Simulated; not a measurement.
# FGaGeH4: single points with varied inputs

Aim: run FGaGeH4 under a spread of inputs, and see what each costs and gives.

Computed with an electronic-structure code, Gaussian basis. Level: the settings change from run to run.

### Step 1. The geometry

An earlier PBE0-D4 in a triple-zeta def2 set relaxation fixed the geometry.

SMILES `[F][GeH2][GaH2]`, 7 atoms, charge 0, spin multiplicity 1.

Atoms are counted from 1 here; the program's logs count them from 0.

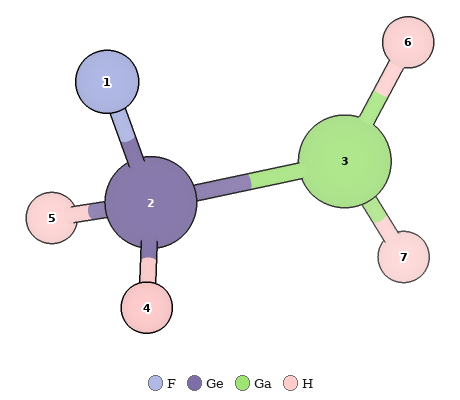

The geometry (fluorine light blue, germanium purple, gallium green, hydrogen pink); atoms are numbered from 1 in the order of the file.

### Step 2. r2SCAN50/6-31G*

Set apart from the defaults: atoms shaken by 0.03 Å, D3(BJ) with three-body dispersion, high accuracy.

The input, in.yaml:

```yaml
crystal:
  periodic: [false, false, false]
  atoms:
    - {symbol: F, position_ang: [-2.243643, 0.136672, 0.055612]}
    - {symbol: Ge, position_ang: [-0.704974, -0.183618, -0.812320]}
    - {symbol: Ga, position_ang: [1.107995, 0.235120, 0.932653]}
    - {symbol: H, position_ang: [-0.812563, -1.614903, -1.230997]}
    - {symbol: H, position_ang: [-0.674633, 0.771296, -1.913283]}
    - {symbol: H, position_ang: [0.803395, 0.670410, 2.343283]}
    - {symbol: H, position_ang: [2.589723, -0.007286, 0.556671]}
basis:
  gaussian: {orbitals: "6-31G*"}
hamiltonian: {xc: {name: r2SCAN50}, dispersion: d3bjatm}
accuracy: high
output: {forces: true}
```

Run with:

```bash
> dft run in.yaml --threads 2 --pin off --events-out ev --progress --plain --max-ram 31744MiB --backend cpu
```

Output:

```text
Functional definition: r2SCAN50
  name "r2SCAN50"
  cite "Bursch, Neugebauer, Ehlert & Grimme, J. Chem. Phys. 156, 134105 (2022) doi:10.1063/5.0086040"
  cite "Furness, Kaplan, Ning, Perdew & Sun, J. Phys. Chem. Lett. 11, 8208 (2020) doi:10.1021/acs.jpclett.0c02405"
  cite "Furness, Kaplan, Ning, Perdew & Sun, J. Phys. Chem. Lett. 11, 9248 (2020) doi:10.1021/acs.jpclett.0c03077"
  parent r2scan
  parameter a = 0.5
  parameter k0 = 0.174
  parameter k1 = 0.065
  parameter a1 = 4.9479
  exchange = (1 - a)*r2scan_x(k0 = k0, k1 = k1, a1 = a1) + a*exact_x
  correlation = r2scan_c
1811 factors; integrals over basis functions are off by at most 6.1e-9 eV
mean field evaluation 1: about -111656.4634 eV, gradient 3.1e1 eV
mean field evaluation 2: about -111655.9617 eV, gradient 3.8e1 eV
mean field evaluation 4: about -111658.0254 eV, gradient 1.1e0 eV
mean field evaluation 8: about -111658.2045 eV, gradient 3.1e-2 eV
mean field evaluation 16: about -111658.2045 eV, gradient 1.5e-5 eV
mean field -111658.20454179 eV, -4103.3633322614 hartree, gradient 2.6e-8 eV, S^2 0.000000; 0 other end points of the search recorded, 0 dependent functions left out
the calculation of the forces begins
reference -111658.20454267 eV, -4103.3633322937 hartree; 38, 38 occupied and 55, 55 virtual orbitals, 1811 factors
Total energy: -111658.24509814 eV, -4103.3648226799 hartree
Atom 0 at    -2.243643     0.136672     0.055612 Å, force     1.226382    -0.263233    -0.845324 eV/Å
Atom 1 at    -0.704974    -0.183618    -0.812320 Å, force    -0.609245     0.207591     3.168667 eV/Å
Atom 2 at     1.107995     0.235120     0.932653 Å, force    -0.484969    -0.436105    -1.260813 eV/Å
Atom 3 at    -0.812563    -1.614903    -1.230997 Å, force    -0.035099    -0.584262    -0.378911 eV/Å
Atom 4 at    -0.674633     0.771296    -1.913283 Å, force    -0.034176     0.841665    -1.277900 eV/Å
Atom 5 at     0.803395     0.670410     2.343283 Å, force    -0.305056     0.271718     0.747604 eV/Å
Atom 6 at     2.589723    -0.007286     0.556671 Å, force     0.242164    -0.037373    -0.153322 eV/Å
Dipole moment:     0.492930    -0.057347    -0.201470 e Å
```

Wall time 9.5 s (2 threads of AMD EPYC 7R13, shared host); peak memory 0.44 GiB.

Largest force 3.233 eV/Å, dipole 2.57 D.

### Step 3. wB97M-V/pcseg-2

The input, in.yaml:

```yaml
crystal:
  periodic: [false, false, false]
  atoms:
    - {symbol: F, position_ang: [-2.240267, 0.155660, 0.094216]}
    - {symbol: Ge, position_ang: [-0.707994, -0.172951, -0.696328]}
    - {symbol: Ga, position_ang: [1.103717, 0.216291, 0.911511]}
    - {symbol: H, position_ang: [-0.831168, -1.628739, -1.196209]}
    - {symbol: H, position_ang: [-0.695766, 0.759832, -1.926793]}
    - {symbol: H, position_ang: [0.787145, 0.686009, 2.371068]}
    - {symbol: H, position_ang: [2.584334, -0.016102, 0.442526]}
basis:
  gaussian: {orbitals: pcseg-2}
hamiltonian: {xc: {name: wB97M-V}}
output: {forces: true}
```

The command is unchanged.

Output:

```text
Functional definition: wB97M-V
  name "wB97M-V"
  cite "Mardirossian & Head-Gordon, J. Chem. Phys. 144, 214110 (2016) doi:10.1063/1.4952647"
  cite "Becke, J. Chem. Phys. 107, 8554 (1997) doi:10.1063/1.475007"
  cite "Vydrov & Van Voorhis, J. Chem. Phys. 133, 244103 (2010) doi:10.1063/1.3521275"
  # Of w^i u^j: cxij and so on, Table III.
  parameter omega = 0.3/bohr
  parameter cx = 0.15
  parameter cx01 = 1.007
  parameter cx10 = 0.259
  parameter css00 = 0.443
  parameter css04 = -1.437
  parameter css10 = -4.535
  parameter css20 = -3.390
  parameter css43 = 4.278
  parameter cos00 = 1.000
  parameter cos10 = 1.358
  parameter cos20 = 2.924
  parameter cos21 = -8.812
  parameter cos60 = -1.390
  parameter cos61 = 9.142
  parameter b = 6.0
  parameter c = 0.01
  gx(w, u) = 1 - cx + cx01*u + cx10*w
  gss(w, u) = css00 + css04*u^4 + css10*w + css20*w^2 + css43*w^4*u^3
  gos(w, u) = cos00 + cos10*w + (cos20 + cos21*u)*w^2 + (cos60 + cos61*u)*w^6
  exchange = spin_sum(e_x_unif_sr(omega)*gx(b97_w, b97_u_x)) + cx*exact_x_sr(omega) + exact_x_lr(omega)
  correlation = spin_sum(e_c_pw_mod_same_spin*gss(b97_w, b97_u_same))
      + integral(e_c_pw_mod_opposite_spin*gos(b97_w_opposite, b97_u_opposite)) + vv10(b, c)
1123 factors; their error is unknown
254 factors; integrals over basis functions are off by at most 1.0e-5 eV
mean field evaluation 1: about -111672.0158 eV, gradient 3.8e1 eV
mean field evaluation 2: about -111671.2699 eV, gradient 4.9e1 eV
mean field evaluation 4: about -111674.3537 eV, gradient 1.8e0 eV
mean field evaluation 8: about -111674.3625 eV, gradient 6.8e-2 eV
mean field evaluation 16: about -111674.6538 eV, gradient 3.7e-5 eV
mean field -111674.65380240 eV, -4103.9678314390 hartree, gradient 3.7e-5 eV, S^2 0.000000; 0 other end points of the search recorded, 0 dependent functions left out
the calculation of the forces begins
reference -111674.65386853 eV, -4103.9678338692 hartree; 38, 38 occupied and 134, 134 virtual orbitals, 1123 factors
Total energy: -111674.65386853 eV, -4103.9678338692 hartree
Atom 0 at    -2.240267     0.155660     0.094216 Å, force    -0.066543     0.015687     0.038654 eV/Å
Atom 1 at    -0.707994    -0.172951    -0.696328 Å, force     0.162868    -0.052792    -0.139737 eV/Å
Atom 2 at     1.103717     0.216291     0.911511 Å, force     0.029043     0.010803     0.039481 eV/Å
Atom 3 at    -0.831168    -1.628739    -1.196209 Å, force     0.008324     0.146455     0.053908 eV/Å
Atom 4 at    -0.695766     0.759832    -1.926793 Å, force    -0.004983    -0.090997     0.126100 eV/Å
Atom 5 at     0.787145     0.686009     2.371068 Å, force     0.034642    -0.053648    -0.166326 eV/Å
Atom 6 at     2.584334    -0.016102     0.442526 Å, force    -0.163352     0.024492     0.047920 eV/Å
Dipole moment:     0.497066    -0.053193    -0.081829 e Å
```

Run time: 9 s. Hardware: 2 threads of AMD EPYC 7R13, shared host; peak memory 0.59 GiB.

Largest force 0.221 eV/Å, dipole 2.43 D.

### Step 4. PBE0-DH/6-31G

Set apart from the defaults: charge -1, multiplicity 2, atoms shaken by 0.03 Å, high accuracy.

The input, in.yaml:

```yaml
crystal:
  periodic: [false, false, false]
  atoms:
    - {symbol: F, position_ang: [-2.204371, 0.151483, 0.090937]}
    - {symbol: Ge, position_ang: [-0.643343, -0.160447, -0.716555]}
    - {symbol: Ga, position_ang: [1.092617, 0.266277, 0.892547]}
    - {symbol: H, position_ang: [-0.858476, -1.647362, -1.258423]}
    - {symbol: H, position_ang: [-0.687533, 0.760271, -1.931071]}
    - {symbol: H, position_ang: [0.813651, 0.700330, 2.401255]}
    - {symbol: H, position_ang: [2.590247, -0.026024, 0.422625]}
basis:
  gaussian: {orbitals: 6-31G}
total_charge: -1
magnetization: {spin_polarized: true, initial_magnetization: 1}
hamiltonian: {xc: {name: PBE0-DH}}
accuracy: high
```

Launched as before.

Output:

```text
Functional definition: PBE0-DH
  name "PBE0-DH"
  cite "Brémond & Adamo, J. Chem. Phys. 135, 024106 (2011) doi:10.1063/1.3604569"
  cite "Perdew, Burke & Ernzerhof, Phys. Rev. Lett. 77, 3865 (1996) doi:10.1103/PhysRevLett.77.3865"
  parameter a = 1/2
  parameter c = 1/8
  exchange = (1 - a)*pbe_x + a*exact_x
  correlation = (1 - c)*pbe_c + c*(mp2_os + mp2_ss)
1407 factors; integrals over basis functions are off by at most 7.5e-9 eV
mean field evaluation 1: about -111633.2114 eV, gradient 1.5e1 eV
mean field evaluation 2: about -111633.2584 eV, gradient 1.5e1 eV
mean field evaluation 4: about -111634.4454 eV, gradient 1.4e0 eV
mean field evaluation 8: about -111634.4627 eV, gradient 8.7e-2 eV
mean field evaluation 16: about -111634.4628 eV, gradient 8.2e-5 eV
mean field -111634.46284339 eV, -4102.4908409380 hartree, gradient 9.7e-8 eV, S^2 0.755499; 0 other end points of the search recorded, 0 dependent functions left out
19 core orbitals not correlated: weight in the atoms' cores, before any rotation towards them, 1.000 or more for the frozen orbitals, at most 0.000 for the correlated occupied ones
reference -111634.46284587 eV, -4102.4908410291 hartree; 20, 19 occupied and 36, 37 virtual orbitals, 1407 factors
second order -17.99394408 eV of doubles, -0.00000000 eV of singles
Total energy: -111636.71208888 eV, -4102.5734991851 hartree
```

Run time: 6 s. Hardware: 2 threads of AMD EPYC 7R13, shared host; peak memory 0.43 GiB.

⟨S²⟩ 0.755.

### Step 5. SPW92/ANO-RCC-VTZP

Options: density fitting with cc-pVTZ-jkfit, high accuracy.

The input, in.yaml:

```yaml
crystal:
  periodic: [false, false, false]
  atoms:
    - {symbol: F, position_ang: [-2.240267, 0.155660, 0.094216]}
    - {symbol: Ge, position_ang: [-0.707994, -0.172951, -0.696328]}
    - {symbol: Ga, position_ang: [1.103717, 0.216291, 0.911511]}
    - {symbol: H, position_ang: [-0.831168, -1.628739, -1.196209]}
    - {symbol: H, position_ang: [-0.695766, 0.759832, -1.926793]}
    - {symbol: H, position_ang: [0.787145, 0.686009, 2.371068]}
    - {symbol: H, position_ang: [2.584334, -0.016102, 0.442526]}
basis:
  gaussian: {orbitals: ANO-RCC-VTZP, fitting: {mean_field: cc-pVTZ-jkfit}}
hamiltonian: {xc: {name: SPW92}}
accuracy: high
```

Launched as before.

Output:

```text
Functional definition: SPW92
  name "SPW92"
  cite "Dirac, Proc. Camb. Phil. Soc. 26, 376 (1930) doi:10.1017/S0305004100016108"
  cite "Slater, Phys. Rev. 81, 385 (1951) doi:10.1103/PhysRev.81.385"
  cite "Perdew & Wang, Phys. Rev. B 45, 13244 (1992) doi:10.1103/PhysRevB.45.13244"
  exchange = slater_x
  correlation = pw_c
613 factors; integrals over basis functions are off by at most 5.1e-1 eV
mean field evaluation 1: about -112597.3956 eV, gradient 5.3e1 eV
mean field evaluation 2: about -112580.6289 eV, gradient 1.3e2 eV
mean field evaluation 4: about -112600.6551 eV, gradient 8.0e0 eV
mean field evaluation 8: about -112600.7108 eV, gradient 2.0e-1 eV
mean field evaluation 16: about -112600.7109 eV, gradient 2.8e-6 eV
mean field -112600.71085314 eV, -4137.9998003498 hartree, gradient 2.1e-8 eV, S^2 0.000000; 0 other end points of the search recorded, 0 dependent functions left out
reference -112600.71085958 eV, -4137.9998005865 hartree; 38, 38 occupied and 134, 134 virtual orbitals, 613 factors
Total energy: -112600.71085958 eV, -4137.9998005865 hartree
Relativity: scalar
```

It took 3.1 s on 2 threads of AMD EPYC 7R13, shared host; peak memory 0.28 GiB.

### Step 6. rPW86-PBE/aug-cc-pVDZ

This run has multiplicity 3, D3(BJ) with three-body dispersion, the search for lower states set to full.

Edit in.yaml of step 5 so:

```diff
@@ -11,4 +11,5 @@
 basis:
-  gaussian: {orbitals: ANO-RCC-VTZP, fitting: {mean_field: cc-pVTZ-jkfit}}
-hamiltonian: {xc: {name: SPW92}}
-accuracy: high
+  gaussian: {orbitals: aug-cc-pVDZ}
+magnetization: {spin_polarized: true, initial_magnetization: 2}
+hamiltonian: {xc: {name: rPW86-PBE}, dispersion: d3bjatm}
+scf: {lower_state_search: full}
```

The command is unchanged.

Output:

```text
Functional definition: rPW86-PBE
  name "rPW86-PBE"
  cite "Murray, Lee & Langreth, J. Chem. Theory Comput. 5, 2754 (2009) doi:10.1021/ct900365q"
  cite "Perdew, Burke & Ernzerhof, Phys. Rev. Lett. 77, 3865 (1996) doi:10.1103/PhysRevLett.77.3865"
  parent pbe
  exchange = rpw86_x
  correlation = pbe_c
1329 factors; their error is unknown
mean field evaluation 1: about -111719.3651 eV, gradient 2.8e1 eV
mean field evaluation 2: about -111693.3611 eV, gradient 8.7e1 eV
mean field evaluation 4: about -111721.2782 eV, gradient 1.0e1 eV
mean field evaluation 8: about -111722.3691 eV, gradient 4.1e-1 eV
mean field evaluation 16: about -111722.3392 eV, gradient 2.5e-3 eV
mean field evaluation 32: about -111718.9751 eV, gradient 1.2e1 eV
mean field evaluation 64: about -111715.1949 eV, gradient 1.8e1 eV
mean field evaluation 96: about -111722.2812 eV, gradient 2.6e0 eV
mean field evaluation 128: about -111722.3392 eV, gradient 1.1e-2 eV
mean field evaluation 160: about -111651.8424 eV, gradient 1.6e2 eV
mean field evaluation 192: about -111722.3294 eV, gradient 1.7e0 eV
mean field -111722.33919051 eV, -4105.7202371299 hartree, gradient 4.8e-5 eV, S^2 2.001996; 11 other end points of the search recorded, 0 dependent functions left out
reference -111722.33938696 eV, -4105.7202443494 hartree; 39, 37 occupied and 92, 94 virtual orbitals, 1329 factors
Total energy: -111722.44560595 eV, -4105.7241478252 hartree
```

Wall time 38 s (2 threads of AMD EPYC 7R13, shared host); peak memory 0.54 GiB.

⟨S²⟩ 2.002.

(Part 1 of 2 ends here.)
